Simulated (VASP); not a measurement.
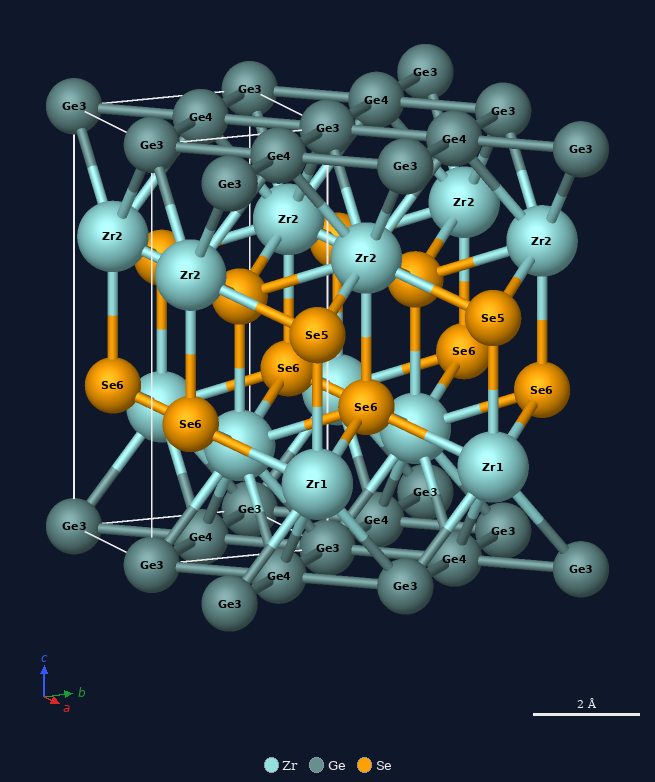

**Figure 1.** The input geometry (ball-and-stick view of the cell of the calculation, repeated 2 × 2 × 1, seen slightly off an axis; atoms are numbered from 1 in the order of the input). An atom can appear more than once, as a periodic image. Near neighbours in the periodic cell (some may lie outside the picture): Zr has 4 Ge at 2.81 Å and 5 Se at 2.74 to 2.88 Å; Ge has 4 Ge at 2.57 Å and 4 Zr at 2.81 Å; Se has 5 Zr at 2.74 to 2.88 Å.

## ZrGeSe: band-structure run (part 1 of 2)

System: ZrGeSe (P4/nmm, 6 atoms in the cell).
Method: Kohn-Sham DFT of a periodic cell, PBEsol, VASP PAW PBE potentials, recommended, no spin polarisation (VASP 6.6.1).

The structure derives from an entry of the Crystallography Open Database.

INCAR
```
SYSTEM = ZrGeSe
ALGO = Normal ; EDIFF = 1E-6
ENCUT = 520 ; GGA = PS
ISIF = 2 ; ISMEAR = 1
KPAR = 2 ; LASPH = .True.
LCHARG = .False. ; LMAXMIX = 4
LREAL = .False. ; LWAVE = .False.
NELM = 80 ; PREC = Accurate
SIGMA = 0.1
```

KPOINTS
```
k-points
0
Gamma
  10 10 6
  0 0 0
```

KPOINTS_OPT
```
explicit points
136
Reciprocal
 0.0000000000  0.0000000000  0.0000000000 1
 0.0000000000  0.0357142857  0.0000000000 1
 0.0000000000  0.0714285714  0.0000000000 1
 0.0000000000  0.1071428571  0.0000000000 1
 0.0000000000  0.1428571429  0.0000000000 1
 0.0000000000  0.1785714286  0.0000000000 1
 0.0000000000  0.2142857143  0.0000000000 1
 0.0000000000  0.2500000000  0.0000000000 1
 0.0000000000  0.2857142857  0.0000000000 1
 0.0000000000  0.3214285714  0.0000000000 1
 0.0000000000  0.3571428571  0.0000000000 1
 0.0000000000  0.3928571429  0.0000000000 1
 0.0000000000  0.4285714286  0.0000000000 1
 0.0000000000  0.4642857143  0.0000000000 1
 0.0000000000  0.5000000000  0.0000000000 1
 0.0000000000  0.5000000000  0.0000000000 1
 0.0357142857  0.5000000000  0.0000000000 1
 0.0714285714  0.5000000000  0.0000000000 1
 0.1071428571  0.5000000000  0.0000000000 1
 0.1428571429  0.5000000000  0.0000000000 1
 0.1785714286  0.5000000000  0.0000000000 1
 0.2142857143  0.5000000000  0.0000000000 1
 0.2500000000  0.5000000000  0.0000000000 1
 0.2857142857  0.5000000000  0.0000000000 1
 0.3214285714  0.5000000000  0.0000000000 1
 0.3571428571  0.5000000000  0.0000000000 1
 0.3928571429  0.5000000000  0.0000000000 1
 0.4285714286  0.5000000000  0.0000000000 1
 0.4642857143  0.5000000000  0.0000000000 1
 0.5000000000  0.5000000000  0.0000000000 1
 0.5000000000  0.5000000000  0.0000000000 1
 0.4642857143  0.4642857143  0.0000000000 1
 0.4285714286  0.4285714286  0.0000000000 1
 0.3928571429  0.3928571429  0.0000000000 1
 0.3571428571  0.3571428571  0.0000000000 1
 0.3214285714  0.3214285714  0.0000000000 1
 0.2857142857  0.2857142857  0.0000000000 1
 0.2500000000  0.2500000000  0.0000000000 1
 0.2142857143  0.2142857143  0.0000000000 1
 0.1785714286  0.1785714286  0.0000000000 1
 0.1428571429  0.1428571429  0.0000000000 1
 0.1071428571  0.1071428571  0.0000000000 1
 0.0714285714  0.0714285714  0.0000000000 1
 0.0357142857  0.0357142857  0.0000000000 1
 0.0000000000  0.0000000000  0.0000000000 1
 0.0000000000  0.0000000000  0.0000000000 1
 0.0000000000  0.0000000000  0.0357142857 1
 0.0000000000  0.0000000000  0.0714285714 1
 0.0000000000  0.0000000000  0.1071428571 1
 0.0000000000  0.0000000000  0.1428571429 1
 0.0000000000  0.0000000000  0.1785714286 1
 0.0000000000  0.0000000000  0.2142857143 1
 0.0000000000  0.0000000000  0.2500000000 1
 0.0000000000  0.0000000000  0.2857142857 1
 0.0000000000  0.0000000000  0.3214285714 1
 0.0000000000  0.0000000000  0.3571428571 1
 0.0000000000  0.0000000000  0.3928571429 1
 0.0000000000  0.0000000000  0.4285714286 1
 0.0000000000  0.0000000000  0.4642857143 1
 0.0000000000  0.0000000000  0.5000000000 1
 0.0000000000  0.0000000000  0.5000000000 1
 0.0000000000  0.0357142857  0.5000000000 1
 0.0000000000  0.0714285714  0.5000000000 1
 0.0000000000  0.1071428571  0.5000000000 1
 0.0000000000  0.1428571429  0.5000000000 1
 0.0000000000  0.1785714286  0.5000000000 1
 0.0000000000  0.2142857143  0.5000000000 1
 0.0000000000  0.2500000000  0.5000000000 1
 0.0000000000  0.2857142857  0.5000000000 1
 0.0000000000  0.3214285714  0.5000000000 1
 0.0000000000  0.3571428571  0.5000000000 1
 0.0000000000  0.3928571429  0.5000000000 1
 0.0000000000  0.4285714286  0.5000000000 1
 0.0000000000  0.4642857143  0.5000000000 1
 0.0000000000  0.5000000000  0.5000000000 1
 0.0000000000  0.5000000000  0.5000000000 1
 0.0357142857  0.5000000000  0.5000000000 1
 0.0714285714  0.5000000000  0.5000000000 1
 0.1071428571  0.5000000000  0.5000000000 1
 0.1428571429  0.5000000000  0.5000000000 1
 0.1785714286  0.5000000000  0.5000000000 1
 0.2142857143  0.5000000000  0.5000000000 1
 0.2500000000  0.5000000000  0.5000000000 1
 0.2857142857  0.5000000000  0.5000000000 1
 0.3214285714  0.5000000000  0.5000000000 1
 0.3571428571  0.5000000000  0.5000000000 1
 0.3928571429  0.5000000000  0.5000000000 1
 0.4285714286  0.5000000000  0.5000000000 1
 0.4642857143  0.5000000000  0.5000000000 1
 0.5000000000  0.5000000000  0.5000000000 1
 0.5000000000  0.5000000000  0.5000000000 1
 0.4642857143  0.4642857143  0.5000000000 1
 0.4285714286  0.4285714286  0.5000000000 1
 0.3928571429  0.3928571429  0.5000000000 1
 0.3571428571  0.3571428571  0.5000000000 1
 0.3214285714  0.3214285714  0.5000000000 1
 0.2857142857  0.2857142857  0.5000000000 1
 0.2500000000  0.2500000000  0.5000000000 1
 0.2142857143  0.2142857143  0.5000000000 1
 0.1785714286  0.1785714286  0.5000000000 1
 0.1428571429  0.1428571429  0.5000000000 1
 0.1071428571  0.1071428571  0.5000000000 1
 0.0714285714  0.0714285714  0.5000000000 1
 0.0357142857  0.0357142857  0.5000000000 1
 0.0000000000  0.0000000000  0.5000000000 1
 0.0000000000  0.5000000000  0.0000000000 1
 0.0000000000  0.5000000000  0.0357142857 1
 0.0000000000  0.5000000000  0.0714285714 1
 0.0000000000  0.5000000000  0.1071428571 1
 0.0000000000  0.5000000000  0.1428571429 1
 0.0000000000  0.5000000000  0.1785714286 1
 0.0000000000  0.5000000000  0.2142857143 1
 0.0000000000  0.5000000000  0.2500000000 1
 0.0000000000  0.5000000000  0.2857142857 1
 0.0000000000  0.5000000000  0.3214285714 1
 0.0000000000  0.5000000000  0.3571428571 1
 0.0000000000  0.5000000000  0.3928571429 1
 0.0000000000  0.5000000000  0.4285714286 1
 0.0000000000  0.5000000000  0.4642857143 1
 0.0000000000  0.5000000000  0.5000000000 1
 0.5000000000  0.5000000000  0.0000000000 1
 0.5000000000  0.5000000000  0.0357142857 1
 0.5000000000  0.5000000000  0.0714285714 1
 0.5000000000  0.5000000000  0.1071428571 1
 0.5000000000  0.5000000000  0.1428571429 1
 0.5000000000  0.5000000000  0.1785714286 1
 0.5000000000  0.5000000000  0.2142857143 1
 0.5000000000  0.5000000000  0.2500000000 1
 0.5000000000  0.5000000000  0.2857142857 1
 0.5000000000  0.5000000000  0.3214285714 1
 0.5000000000  0.5000000000  0.3571428571 1
 0.5000000000  0.5000000000  0.3928571429 1
 0.5000000000  0.5000000000  0.4285714286 1
 0.5000000000  0.5000000000  0.4642857143 1
 0.5000000000  0.5000000000  0.5000000000 1
 0.0000000000  0.0000000000  0.0000000000 1
```

POSCAR
```
ZrGeSe                                  
1.0
    3.6291550904      0.0000000000      0.0000000000
    0.0000000000      3.6291550904     -0.0000000000
   -0.0000000000      0.0000000000      8.1329196208
  Zr              Ge              Se            
     2     2     2
Direct
     0.0000000000000000    0.5000000000000000    0.2641096265125079
     0.5000000000000000    1.0000000000000000    0.7358903734874920
     1.0000000000000000    0.0000000000000000    0.0000000000000000
     0.5000000000000000    0.5000000000000000    0.0000000000000000
     1.0000000000000000    0.5000000000000000    0.6186269613362456
     0.5000000000000000    1.0000000000000000    0.3813730386637544
```

Hardware: 2 threads of AMD EPYC (Zen 5), 450 GiB of memory available, shared host.

Launch command:
```bash
cat potpaw_PBE.64/Zr_sv/POTCAR potpaw_PBE.64/Ge_d/POTCAR potpaw_PBE.64/Se/POTCAR > POTCAR
mpirun -np 2 vasp_std > vasp.out
```

OSZICAR
```
N       E                     dE             d eps       ncg     rms          rms(c)
DAV:   1     0.781232896241E+03    0.78123E+03   -0.30762E+04  7986   0.347E+03
DAV:   2     0.947390741274E+02   -0.68649E+03   -0.66266E+03  6600   0.949E+02
DAV:   3    -0.338702300274E+02   -0.12861E+03   -0.12383E+03  8604   0.225E+02
DAV:   4    -0.441985936682E+02   -0.10328E+02   -0.10213E+02  8960   0.645E+01
DAV:   5    -0.448087462720E+02   -0.61015E+00   -0.60899E+00 10068   0.136E+01    0.221E+01
DAV:   6    -0.424841168209E+02    0.23246E+01   -0.83034E+00 10426   0.339E+01    0.893E+00
DAV:   7    -0.424796856357E+02    0.44312E-02   -0.12188E+00  8858   0.745E+00    0.342E+00
DAV:   8    -0.424650358802E+02    0.14650E-01   -0.10729E-01  9170   0.246E+00    0.468E-01
DAV:   9    -0.424631614894E+02    0.18744E-02   -0.16678E-02  9442   0.122E+00    0.197E-01
DAV:  10    -0.424631154271E+02    0.46062E-04   -0.15664E-03  8670   0.327E-01    0.554E-02
DAV:  11    -0.424631128432E+02    0.25839E-05   -0.16924E-04  9580   0.101E-01    0.160E-02
DAV:  12    -0.424631120048E+02    0.83835E-06   -0.24073E-05  9322   0.477E-02    0.700E-03
DAV:  13    -0.424631111705E+02    0.83438E-06   -0.35122E-06  6084   0.128E-02
   1 F= -.42463111E+02 E0= -.42463222E+02  d E =0.332030E-03
       N       E                     dE             ncg
DAV:   1     0.201041646109E+05   -0.81393E+05     8102
DAV:   2    -0.376882550303E+05   -0.57792E+05     6702
DAV:   3    -0.483025335197E+05   -0.10614E+05     7764
DAV:   4    -0.493965676485E+05   -0.10940E+04    10376
DAV:   5    -0.494463270399E+05   -0.49759E+02     9088
DAV:   6    -0.494483601975E+05   -0.20332E+01    10396
DAV:   7    -0.494484063800E+05   -0.46183E-01     8912
DAV:   8    -0.494484094391E+05   -0.30590E-02    10626
DAV:   9    -0.494484095475E+05   -0.10844E-03     7026
DAV:  10    -0.494484095554E+05   -0.78462E-05     4976
DAV:  11    -0.494484095563E+05   -0.99163E-06     4732
       N       E                     dE             ncg
DAV:   1     0.465492451876E+05   -0.89676E+05     4978
DAV:   2     0.110541897481E+05   -0.35495E+05     4222
DAV:   3     0.472611923239E+04   -0.63281E+04     4620
DAV:   4     0.410916651797E+04   -0.61695E+03     6128
DAV:   5     0.407937280963E+04   -0.29794E+02     5898
DAV:   6     0.407828136863E+04   -0.10914E+01     6062
DAV:   7     0.407825654442E+04   -0.24824E-01     5758
DAV:   8     0.407825480060E+04   -0.17438E-02     6424
DAV:   9     0.407825471591E+04   -0.84682E-04     4300
DAV:  10     0.407825470948E+04   -0.64366E-05     3162
DAV:  11     0.407825470878E+04   -0.69790E-06     2916
```

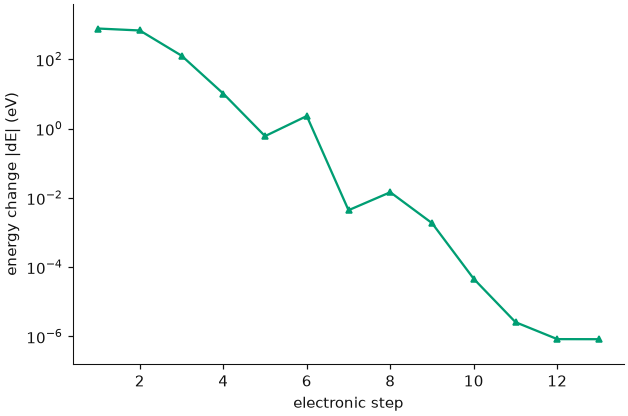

**Figure 2.** Convergence of the self-consistent field: energy change |dE| against the electronic step. It takes 13 electronic steps. The density is held fixed in the first few steps, and dE rises again when its update begins.

Parts of OUTCAR
```
SYSTEM = ZrGeSe
   EDIFF = 1E-6
   ENCUT = 520
   GGA = PS
   ISIF = 2
   ISMEAR = 1
   LASPH = .True.
   LREAL = .False.
   NELM = 80
   PREC = Accurate

 ion  position               nearest neighbor table
   1  0.000  0.500  0.264-   6 2.74   6 2.74   6 2.74   6 2.74   4 2.81   4 2.81   3 2.81   3 2.81
                             5 2.88
   2  0.500  0.000  0.736-   5 2.74   5 2.74   5 2.74   5 2.74   4 2.81   3 2.81   3 2.81   4 2.81
                             6 2.88
   3  0.000  0.000  0.000-   4 2.57   4 2.57   4 2.57   4 2.57   2 2.81   2 2.81   1 2.81   1 2.81

   4  0.500  0.500  0.000-   3 2.57   3 2.57   3 2.57   3 2.57   2 2.81   1 2.81   1 2.81   2 2.81

   5  0.000  0.500  0.619-   2 2.74   2 2.74   2 2.74   2 2.74   1 2.88
   6  0.500  0.000  0.381-   1 2.74   1 2.74   1 2.74   1 2.74   2 2.88

  LATTYP: Found a simple tetragonal cell.
 ALAT       =     3.6291550904
 C/A-ratio  =     2.2409953331

  Lattice vectors:

 A1 = (   3.6291550904,   0.0000000000,   0.0000000000)
 A2 = (   0.0000000000,   3.6291550904,   0.0000000000)
 A3 = (   0.0000000000,   0.0000000000,   8.1329196208)

Analysis of symmetry for initial positions (statically):
=====================================================================
 Subroutine PRICEL returns:
 Original cell was already a primitive cell.

 Routine SETGRP: Setting up the symmetry group for a
 simple tetragonal supercell.

 Subroutine GETGRP returns: Found 16 space group operations
 (whereof  8 operations were pure point group operations)
 out of a pool of 16 trial point group operations.

The static configuration has the point symmetry D_2d.
 The point group associated with its full space group is D_4h.

Analysis of symmetry for dynamics (positions and initial velocities):
=====================================================================
 Subroutine PRICEL returns:
 Original cell was already a primitive cell.

 Routine SETGRP: Setting up the symmetry group for a
 simple tetragonal supercell.

 Subroutine GETGRP returns: Found 16 space group operations
 (whereof  8 operations were pure point group operations)
 out of a pool of 16 trial point group operations.

The dynamic configuration has the point symmetry D_2d.
 The point group associated with its full space group is D_4h.

 Subroutine INISYM returns: Found 16 space group operations
 (whereof  8 operations are pure point group operations),
 and found     1 'primitive' translations

----------------------------------------------------------------------------------------

                                     Primitive cell

  volume of cell :     107.1168

  direct lattice vectors                    reciprocal lattice vectors
     3.629155090  0.000000000  0.000000000     0.275546229  0.000000000  0.000000000
     0.000000000  3.629155090  0.000000000     0.000000000  0.275546229  0.000000000
     0.000000000  0.000000000  8.132919621     0.000000000  0.000000000  0.122957074

  length of vectors
     3.629155090  3.629155090  8.132919621     0.275546229  0.275546229  0.122957074

  position of ions in fractional coordinates (direct lattice)
     0.000000000  0.500000000  0.264109627
     0.500000000  0.000000000  0.735890373
     0.000000000  0.000000000  0.000000000
     0.500000000  0.500000000  0.000000000
     0.000000000  0.500000000  0.618626961
     0.500000000  0.000000000  0.381373039

  ion indices of the primitive-cell ions
   primitive index   ion index
                 1           1
                 2           2
                 3           3
                 4           4
                 5           5
                 6           6

----------------------------------------------------------------------------------------

 KPOINTS: k-points

Automatic generation of k-mesh.
 Grid dimensions read from file:
 generate k-points for:   10   10    6

 Generating k-lattice:

  Cartesian coordinates                     Fractional coordinates (reciprocal lattice)
     0.027554623  0.000000000  0.000000000     0.100000000  0.000000000  0.000000000
     0.000000000  0.027554623  0.000000000     0.000000000  0.100000000  0.000000000
     0.000000000  0.000000000  0.020492846     0.000000000  0.000000000  0.166666667

  Length of vectors
     0.027554623  0.027554623  0.020492846

  Shift w.r.t. Gamma in fractional coordinates (k-lattice)
     0.000000000  0.000000000  0.000000000

 Subroutine IBZKPT returns following result:
 ===========================================

 Found     84 irreducible k-points:

 Following reciprocal coordinates:
            Coordinates               Weight
  0.000000  0.000000  0.000000      1.000000
  0.100000  0.000000  0.000000      4.000000
  0.200000  0.000000  0.000000      4.000000
  0.300000  0.000000  0.000000      4.000000
  0.400000  0.000000  0.000000      4.000000
  0.500000  0.000000  0.000000      2.000000
  0.100000  0.100000  0.000000      4.000000
  0.200000  0.100000  0.000000      8.000000
  0.300000  0.100000  0.000000      8.000000
  0.400000  0.100000  0.000000      8.000000
  0.500000  0.100000  0.000000      4.000000
  0.200000  0.200000  0.000000      4.000000
  0.300000  0.200000  0.000000      8.000000
  0.400000  0.200000  0.000000      8.000000
  0.500000  0.200000  0.000000      4.000000
  0.300000  0.300000  0.000000      4.000000
  0.400000  0.300000  0.000000      8.000000
  0.500000  0.300000  0.000000      4.000000
  0.400000  0.400000  0.000000      4.000000
  0.500000  0.400000  0.000000      4.000000
  0.500000  0.500000  0.000000      1.000000
  0.000000  0.000000  0.166667      2.000000
  0.100000  0.000000  0.166667      8.000000
  0.200000  0.000000  0.166667      8.000000
 [... further k-points ...]
```

The PBEsol band structure behind this (6 atoms in its input) took 3.1 min of wall time on 2 MPI ranks of AMD EPYC 9R45 (Zen 5). The machine was shared with other jobs, which can slow a run.
